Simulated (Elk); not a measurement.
# K2S (Fm-3m): optical spectra by all-electron TDDFT kernels and BSE, part 2 of 2

Can a cheap TDDFT kernel stand in for the Bethe-Salpeter equation in K2S (Fm-3m)?

Elk 11.2.3 (patched build); PBE with a scissors shift, linear response and BSE, all-electron APW+lo. Known limits of the many-body steps: not at the basis limit; coarse k mesh; bindings not settled in the k mesh.

So far. Step 8 (Adiabatic LDA kernel): ε(0) = 2.67, tallest peak 5.72 at 7.97 eV. Step 10 (BSE): ε(0) = 2.56, tallest peak 6.68 at 3.81 eV; lowest state 3.814 eV.

**11. BSE, triplet (no exchange term)**

Level of this step: Bethe-Salpeter equation on PBE with a scissors shift, all-electron APW+lo (Elk).

elk.in reads:

```
tasks
  185
  186
  187

xctype
  20

rgkmax
  8.5

gmaxvr
  18.0

lmaxapw
  10

lmaxo
  8

nxlo
  2

lorbcnd
  .true.

autolinengy
  .true.

tshift
  .false.

ngridk
  2 2 2

vkloff
  0.05 0.15 0.25

nempty
  10

swidth
  0.00551

scissor
  0.09286

gmaxrf
  2.5

wplot
  282 100 0
  0.0 0.5192

optcomp
  1 1
  2 2
  3 3

nvbse
  4

ncbse
  4

hxbse
  .false.

sppath
  './'

avec
  -0.0000000000 6.9834828936 6.9834828936
  6.9834828936 -0.0000000000 6.9834828936
  6.9834828936 6.9834828936 -0.0000000000

atoms
  2
  'K.in'
  2
  0.2500000000 0.2500000000 0.2500000000
  0.7500000000 0.7500000000 0.7500000000
  'S.in'
  1
  0.0000000000 0.0000000000 0.0000000000
```

Launch:

```bash
$ OMP_NUM_THREADS=4 elk > log
```

Numbers of over 12 decimals in the logs are rounded to 6 here.

What it wrote:

```text
┌─────────────────────────────────┐
│ Elk code version 11.2.3 started │
└─────────────────────────────────┘

Info(readinput): the functional depends on the density's gradient
 muffin-tin radial points multiplied by    2.00000
 (not where nrmtscf is given)

┌────────────────────┐
│ Current task : 185 │
└────────────────────┘

Info(writehmlbse): setting up BSE Hamiltonian matrix
Info(hmldbse): 1 of 8 k-points
Info(hmldbse): 2 of 8 k-points
[... further progress lines ...]

Info(writehmlbse): BSE Hamiltonian matrix written to HMLBSE.OUT

┌────────────────────┐
│ Current task : 186 │
└────────────────────┘
Info(writeevbse): diagonalising the BSE Hamiltonian matrix

Info(writeevbse):
 BSE eigenvectors and eigenvalues written to EVBSE.OUT
 BSE eigenvalues written to EIGVAL_BSE.OUT

┌────────────────────┐
│ Current task : 187 │
└────────────────────┘

Info(dielectric_bse):
 dielectric tensor written to EPSILON_BSE_ij.OUT
 for components
  i = 1, j = 1
  i = 2, j = 2
  i = 3, j = 3

┌──────────────────┐
│ Elk code stopped │
└──────────────────┘
```

Run time: 3.8 s. Hardware: 4 threads of Arm Neoverse V1, shared host; peak memory 0.26 GiB; 12 s of CPU time.

The lowest triplet lies at 3.708 eV; without spin-orbit coupling triplets are dark, so no spectrum is read.

**12. BSE, no direct term**

elk.in, as its differences from that of step 11:

```diff
@@ -65,3 +65,3 @@
 
-hxbse
+hdbse
   .false.
```

Launch:

```bash
$ OMP_NUM_THREADS=4 elk > log
```

What it wrote:

```text
┌─────────────────────────────────┐
│ Elk code version 11.2.3 started │
└─────────────────────────────────┘

Info(readinput): the functional depends on the density's gradient
 muffin-tin radial points multiplied by    2.00000
 (not where nrmtscf is given)

┌────────────────────┐
│ Current task : 185 │
└────────────────────┘

Info(writehmlbse): setting up BSE Hamiltonian matrix
Info(hmlxbse): 1 of 8 k-points
Info(hmlxbse): 2 of 8 k-points
[... further progress lines ...]

Info(writehmlbse): BSE Hamiltonian matrix written to HMLBSE.OUT

┌────────────────────┐
│ Current task : 186 │
└────────────────────┘
Info(writeevbse): diagonalising the BSE Hamiltonian matrix

Info(writeevbse):
 BSE eigenvectors and eigenvalues written to EVBSE.OUT
 BSE eigenvalues written to EIGVAL_BSE.OUT

┌────────────────────┐
│ Current task : 187 │
└────────────────────┘

Info(dielectric_bse):
 dielectric tensor written to EPSILON_BSE_ij.OUT
 for components
  i = 1, j = 1
  i = 2, j = 2
  i = 3, j = 3

┌──────────────────┐
│ Elk code stopped │
└──────────────────┘
```

It took 2.1 s on 4 threads; peak memory 0.27 GiB.

ε(0) = 2.08, tallest peak 6.21 at 9.37 eV; lowest state 5.410 eV.

**13. BSE, fewer transitions**

elk.in, as its differences from that of step 12:

```diff
@@ -60,9 +60,6 @@
 nvbse
-  4
+  3
 
 ncbse
-  4
-
-hdbse
-  .false.
+  3
```

Launch:

```bash
$ OMP_NUM_THREADS=4 elk > log
```

What it wrote:

```text
┌─────────────────────────────────┐
│ Elk code version 11.2.3 started │
└─────────────────────────────────┘

Info(readinput): the functional depends on the density's gradient
 muffin-tin radial points multiplied by    2.00000
 (not where nrmtscf is given)

┌────────────────────┐
│ Current task : 185 │
└────────────────────┘

Info(writehmlbse): setting up BSE Hamiltonian matrix
Info(hmlxbse): 1 of 8 k-points
Info(hmlxbse): 2 of 8 k-points
[... further progress lines ...]

Info(writehmlbse): BSE Hamiltonian matrix written to HMLBSE.OUT

┌────────────────────┐
│ Current task : 186 │
└────────────────────┘
Info(writeevbse): diagonalising the BSE Hamiltonian matrix

Info(writeevbse):
 BSE eigenvectors and eigenvalues written to EVBSE.OUT
 BSE eigenvalues written to EIGVAL_BSE.OUT

┌────────────────────┐
│ Current task : 187 │
└────────────────────┘

Info(dielectric_bse):
 dielectric tensor written to EPSILON_BSE_ij.OUT
 for components
  i = 1, j = 1
  i = 2, j = 2
  i = 3, j = 3

┌──────────────────┐
│ Elk code stopped │
└──────────────────┘
```

The job ended after 3.4 s (4 threads; peak memory 0.26 GiB).

ε(0) = 2.47, tallest peak 6.58 at 3.81 eV; lowest state 3.816 eV.

**14. BSE, beyond Tamm-Dancoff**

elk.in, as its differences from that of step 13:

```diff
@@ -60,6 +60,9 @@
 nvbse
-  3
+  4
 
 ncbse
-  3
+  4
+
+bsefull
+  .true.
```

Launch:

```bash
$ OMP_NUM_THREADS=4 elk > log
```

What it wrote:

```text
┌─────────────────────────────────┐
│ Elk code version 11.2.3 started │
└─────────────────────────────────┘

Info(readinput): the functional depends on the density's gradient
 muffin-tin radial points multiplied by    2.00000
 (not where nrmtscf is given)

┌────────────────────┐
│ Current task : 185 │
└────────────────────┘

Info(writehmlbse): setting up BSE Hamiltonian matrix
Info(hmlxbse): 1 of 8 k-points
Info(hmlxbse): 2 of 8 k-points
[... further progress lines ...]

Info(writehmlbse): BSE Hamiltonian matrix written to HMLBSE.OUT

┌────────────────────┐
│ Current task : 186 │
└────────────────────┘
Info(writeevbse): diagonalising the BSE Hamiltonian matrix

Info(writeevbse):
 BSE eigenvectors and eigenvalues written to EVBSE.OUT
 BSE eigenvalues written to EIGVAL_BSE.OUT

┌────────────────────┐
│ Current task : 187 │
└────────────────────┘

Info(dielectric_bse):
 dielectric tensor written to EPSILON_BSE_ij.OUT
 for components
  i = 1, j = 1
  i = 2, j = 2
  i = 3, j = 3

┌──────────────────┐
│ Elk code stopped │
└──────────────────┘
```

Run time: 6.3 s. Hardware: 4 threads; peak memory 0.27 GiB.

ε(0) = 2.57, tallest peak 6.74 at 3.81 eV; lowest state 3.813 eV.

**15. BSE, another G cutoff than the screening file's**

elk.in, as its differences from that of step 14:

```diff
@@ -48,3 +48,3 @@
 gmaxrf
-  2.5
+  3.5
 
@@ -64,5 +64,2 @@
   4
-
-bsefull
-  .true.
```

Launch:

```bash
$ OMP_NUM_THREADS=4 elk > log
```

What it wrote:

```text
┌─────────────────────────────────┐
│ Elk code version 11.2.3 started │
└─────────────────────────────────┘

Info(readinput): the functional depends on the density's gradient
 muffin-tin radial points multiplied by    2.00000
 (not where nrmtscf is given)

┌────────────────────┐
│ Current task : 185 │
└────────────────────┘

Info(writehmlbse): setting up BSE Hamiltonian matrix
Info(hmlxbse): 1 of 8 k-points
Info(hmlxbse): 2 of 8 k-points
[... further progress lines ...]

Error(getcfgq): the file is not of this copy's label : EPSINV.OUT
 make it anew with this program
```

Elapsed: 1.6 s, on 4 threads; peak memory 0.27 GiB.

The run stopped with an error after 1.6 s.

The program's words: Error(getcfgq): the file is not of this copy's label : EPSINV.OUT make it anew with this program

The fault put into this input: another G cutoff than the screening file's.

**16. The spectra together**

All on the shifted 2×2×2 mesh, broadened by 0.15 eV. Times are wall times on 4 threads of Arm Neoverse V1, shared host, good to a factor of about two. BSE times leave out the screening step.

```
                          level  ε(0)  tallest peak (eV)  height  lowest state (eV)  binding (eV)   time
          independent particles  2.95               7.92    8.29                  -             -  1.4 s
          RPA with local fields  2.54               8.02    5.39                  -             -  3.5 s
               bootstrap kernel  2.97               5.21    7.70                  -             -  4.7 s
           adiabatic LDA kernel  2.67               7.97    5.72                  -             -  7.7 s
                            BSE  2.56               3.81    6.68              3.814         1.546  4.4 s
BSE, triplet (no exchange term)     -                  -       -              3.708         1.651  3.8 s
            BSE, no direct term  2.08               9.37    6.21              5.410        -0.051  2.1 s
         BSE, fewer transitions  2.47               3.81    6.58              3.816         1.543  3.4 s
       BSE, beyond Tamm-Dancoff  2.57               3.81    6.74              3.813         1.547  6.3 s
```

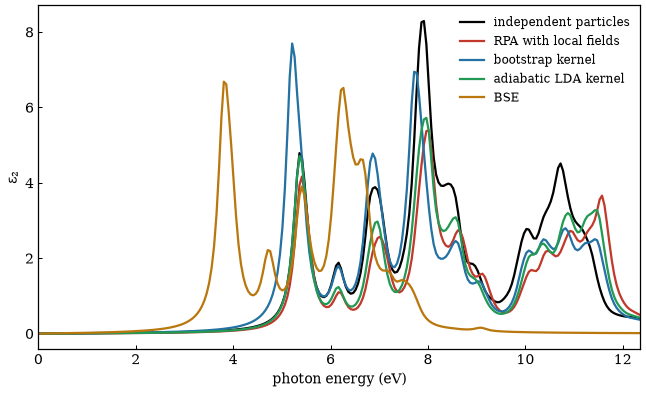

ε₂ at each level.

**17. What came out**

| Item | Value |
| --- | --- |
| PBE gap | 2.40 eV |
| TB09 gap | 4.98 eV (loop not fully converged; the shift rests on it) |
| lowest exciton, BSE | 3.81 eV (not settled in the k mesh) |
| kernel nearest to BSE | bootstrap kernel |

Judged by the weight under ε₂ up to 1 eV above the direct gap, bootstrap kernel comes nearest to BSE (56 % of it); the others hold 37 % (independent particles), 33 % (adiabatic LDA kernel) and 29 % (RPA with local fields). BSE puts the lowest exciton at 3.81 eV, 1.55 eV under the least direct gap on this mesh; one mesh cell's Coulomb term is 1.73 eV, so the binding is not shown settled. Local fields lower ε(0) from 2.95 to 2.54. BSE gives 2.56 from its narrow window of bands, against 2.08 without the direct term. The variant «triplet (no exchange term)» moves the lowest state by −0.106 eV. The variant «no direct term» moves the lowest state by +1.596 eV. The variant «fewer transitions» moves the lowest state by +0.003 eV. The variant «beyond Tamm-Dancoff» moves the lowest state by under 1 meV. The mesh is coarse, so peak shapes are jagged and only trends between levels carry over. The shifted mesh breaks the symmetry, so axes that should agree can differ.

[Paths, hosts, dates, memory and timing lines, banners, echoed tables and standing remarks are left out of the program output.]

[Logs are printed without paths, hosts, clocks, repeated set-up lines and the standing remarks that a program may print on its own settings, such as how far it seeks lower states.]

[Runs of the session that timed out or met a known fault of the program may be left out.]

[Hosts, paths, dates, database ids (printed as entryN), source tags and the programs' standing remarks are cut or masked in the printed files.]
